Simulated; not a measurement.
# Energy cuts through the bands of bilayer WS₂

Two sheets of WS₂, cut from the crystal (space group R3m), with relaxed atoms (a = 3.122 Å in the plane). On the left, the states along lines of the zone; on the right, cuts at fixed wave vector, each scaled to its own maximum. Calculated with the PBEsol functional (a plane-wave cutoff of 420 eV and 12 × 12 × 1 k-points). Zero is the highest filled state on the path.

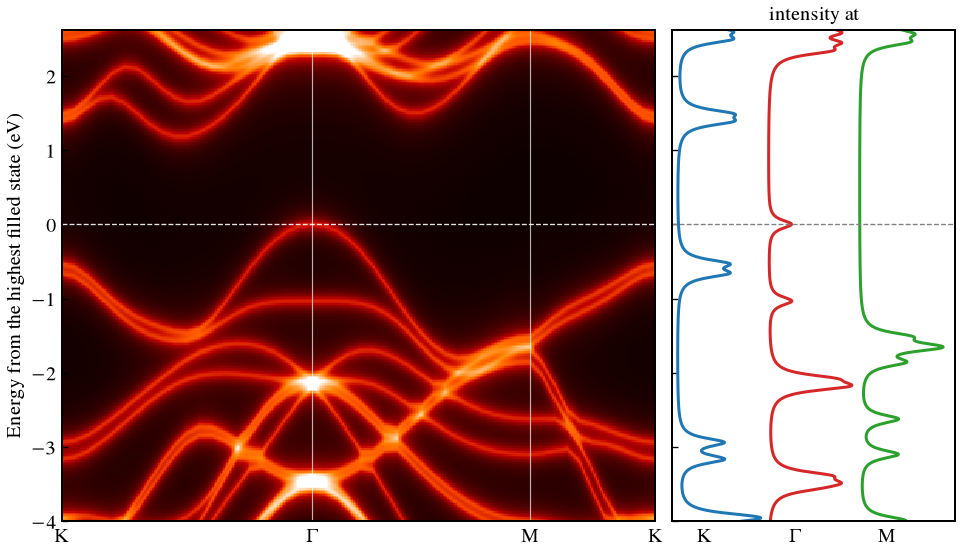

**At which energies does the curve at M peak, counting down from zero?** At −1.53 and −1.65 eV (and deeper ones).

**Is this a metal or does it have a gap?** The highest filled state on the path lies at Γ, the lowest empty one between K and Γ, about 45 % of the way from K: an indirect gap of 1.19 eV, with 1.92 eV for the smallest vertical step, at K.

For this picture levels are drawn 140 meV wide (full width at half height), and joined by number between the computed points, so a crossing can look like a narrow gap; bright means much weight. Intensities here are pure spectral weight; light polarisation and matrix elements would change them. Photoemission itself sees only the part below zero. Gaps from this functional are too small as a rule. Spin–orbit coupling is left out; a second run with it takes the gap on the mesh from 1.19 to 1.06 eV.

Measured cost: 13 s on 8 threads of Arm Neoverse N1, shared host (SCF, states at listed k-points, fields at the nuclei and DOS, PBEsol, WS2, 6 atoms, k-mesh 12×12×1, cutoff 420 eV).
